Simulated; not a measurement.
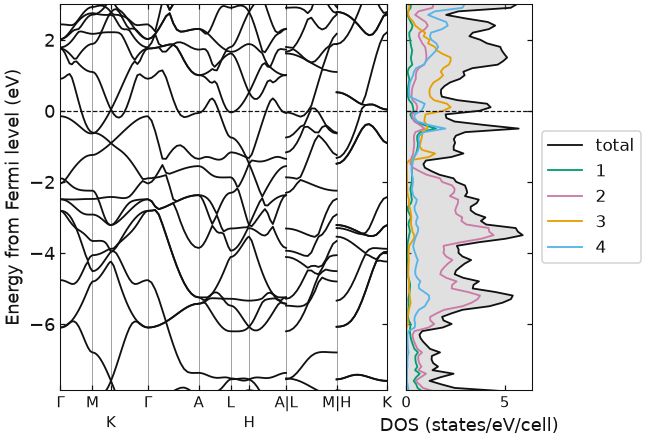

Band structure and density of states. Energies are counted from the Fermi level. The partial curves are projected on Löwdin-orthogonalised atomic shells.

The material is GeB₂I₃, space group P6mm (No. 183), 6 atoms in the cell.

Method: DFT PBE, scalar-relativistic, plane waves, PAW, no spin polarisation, 6×6×10 k mesh, 420 eV cutoff, Gaussian smearing of 0.1 eV.

Q: Assign each number in the legend. The candidates: B 2p, B 2s, Ge 4p, I 5p.

A: 1 is B 2s; 2 is I 5p; 3 is Ge 4p; 4 is B 2p.

Q: Is there a gap at the Fermi level?

A: A metal: 2 bands cross the Fermi level along this path.

The structure is an invented one, so it need not be a known or stable phase.

The PBE single point behind this (6 atoms in its input) took 2.8 min of wall time on one thread of Arm Neoverse V2, with a peak memory of 0.81 GiB. The host was shared with other jobs. The program was a development build.
